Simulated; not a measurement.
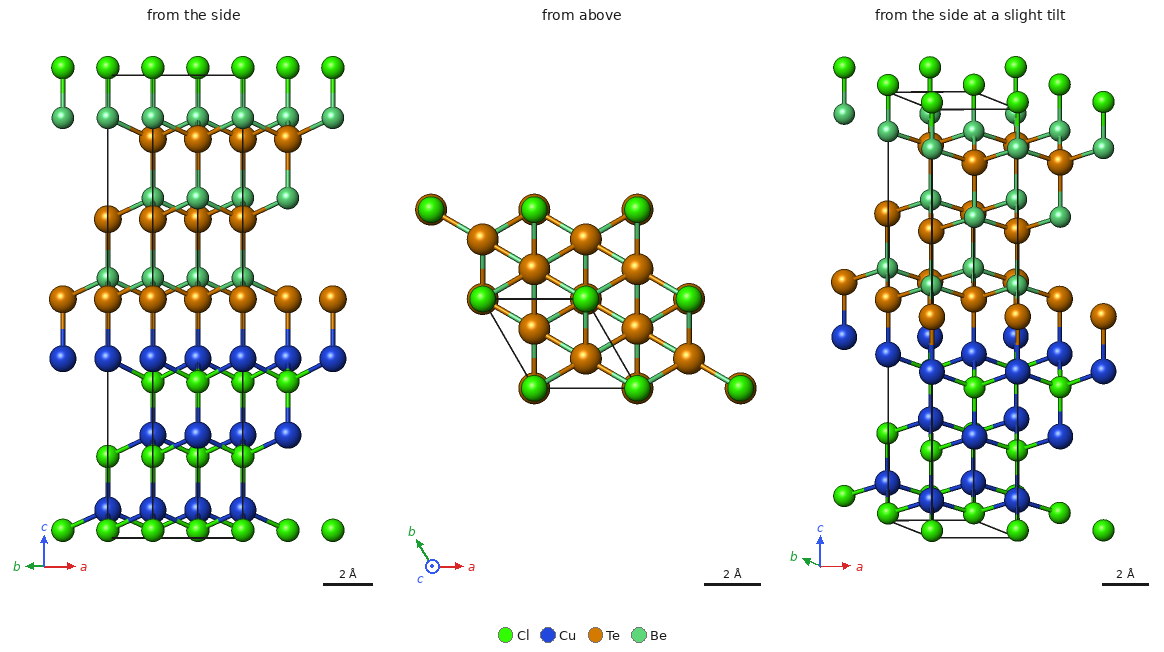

A ball-and-stick picture of a periodic stack of two materials, seen from the side, from above and from the side at a slight tilt; the box is the simulation cell in a reduced setting, and 2×2 cells are drawn in the plane (a layer on the cell's face shows at both ends).

What are the two materials, and along which planes are they stacked?

Answer. CuCl (1 1 1) (F-43m, 6 atoms) and BeTe (1 1 1) (F-43m, 6 atoms).

Give the in-plane cell and the period of the stack.

Answer. The in-plane vectors are 3.74 and 3.74 Å long, those of CuCl, to which BeTe is strained; the stack repeats after 19.2 Å.

The atoms and the stacking vector were relaxed with the program, DFT PBEsol, scalar-relativistic, plane waves, PAW, the in-plane cell held. The two parents, named as they started, are listed structures, not always the stable forms, and thin layers can change their stacking on relaxation.

The PBEsol cell relaxation behind this (12 atoms in its input) took 6.3 min (wall time) on 2 threads (processor not recorded). Command: `dft run input.yaml --threads 2 --pin off --max-ram 6144MiB --backend cpu --events-out ev --progress --plain --runs-dir out`. The program was a development build.
